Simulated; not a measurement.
# How volume shifts the phonons of ScC

ScC (space group Fm3̄m, No. 225); a = 4.633 Å. Phonons computed with PBEsol in the unnamed code at this volume V and at 0.97 and 1.03 V.

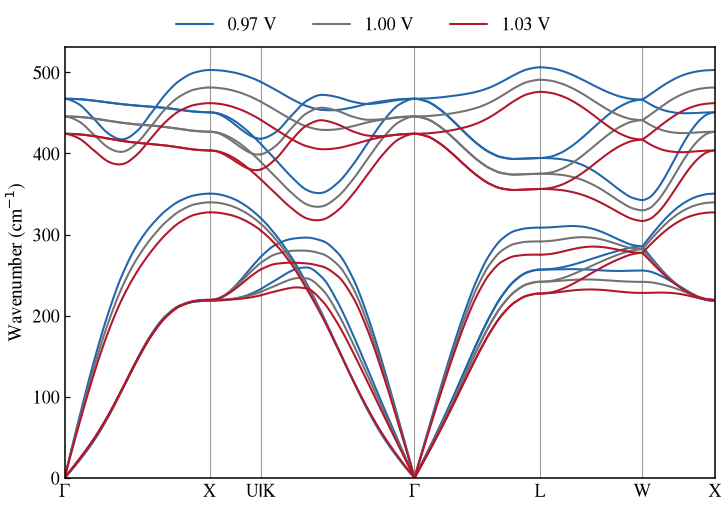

From 97 to 103 % of the volume the highest frequency goes from 506 cm⁻¹ to 476 cm⁻¹. Not every branch softens on expansion: branch 2 between X and U, about 10 % of the way from X hardens.

The run says nothing on whether this crystal structure is the stable one.

Measured cost of this study's runs, whether or not they are used above (unnamed code, PBEsol, ScC, 2 atoms, cutoff 420 eV), all on 4 threads of Arm Neoverse V1, shared host:

| run | k-mesh | q-mesh | runs | wall time |
| --- | --- | --- | --- | --- |
| SCF | 6×6×6 | – | 1 | 2.9 s |
| cell relaxation | 16×16×16 | – | 2 | 2.9 to 4.4 s each |
| DFPT phonons | 16×16×16 | – | 1 | 7.6 s |
| DFPT phonons | 16×16×16 | 4×4×4 | 3 | 4.1 to 4.2 min each |
| SCF | 16×16×16 | – | 2 | 0.77 to 0.99 s each |
